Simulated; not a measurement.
The electronic bands computed for WSeS (model structure).

Computed with an electronic-structure code: DFT, PBE, plane-wave PAW, default files, scalar-relativistic, ground state. Settings: cutoff 420 eV, 9×9×1 k-mesh, Fermi-Dirac occupations, smearing width 0.05 eV, k spacing 0.25 Å⁻¹, paw, geometry relaxed. The program's warnings: xc potential rough in thin density.

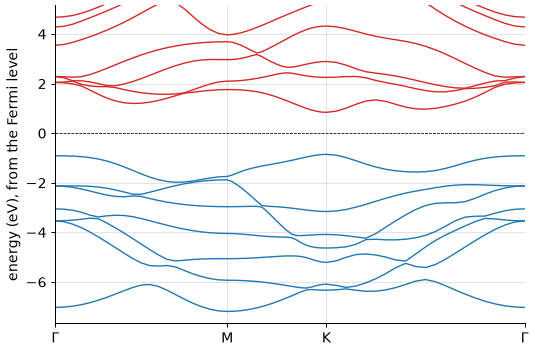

Electronic bands along the path; lines of filled and empty bands in two colours.

Q: Read off the main features.

On this path the gap is direct, 1.69 eV, with the valence top at K and the conduction bottom at K. The 36 valence electrons fill 18 bands exactly, which allows a gap.

The electronic bands at the labelled points (eV, zero at the Fermi level; v1 is the highest filled band, c1 the lowest empty one):

```
point     v4     v3     v2     v1    c1    c2    c3    c4
    Γ  -3.05  -2.12  -2.12  -0.91  2.05  2.05  2.29  2.29
    M  -4.04  -2.96  -1.88  -1.74  1.76  2.10  2.97  3.69
    K  -4.63  -4.08  -3.16  -0.85  0.84  2.25  2.89  4.32
    Γ  -3.05  -2.12  -2.12  -0.91  2.05  2.05  2.29  2.29
```

The run (SCF and bands, PBE, WSeS, 3 atoms, k-mesh 9×9×1, cutoff 420 eV) took 6.5 s on 4 threads of Intel Xeon Platinum 8375C at 2.90GHz (Ice Lake), shared host.

[Logs are printed without paths, hosts, clocks, repeated set-up lines and the standing remarks that a program may print on its own settings, such as how far it seeks lower states.]

[Hosts, paths, dates, database ids (printed as entryN), source tags and the programs' standing remarks are cut or masked in the printed files.]
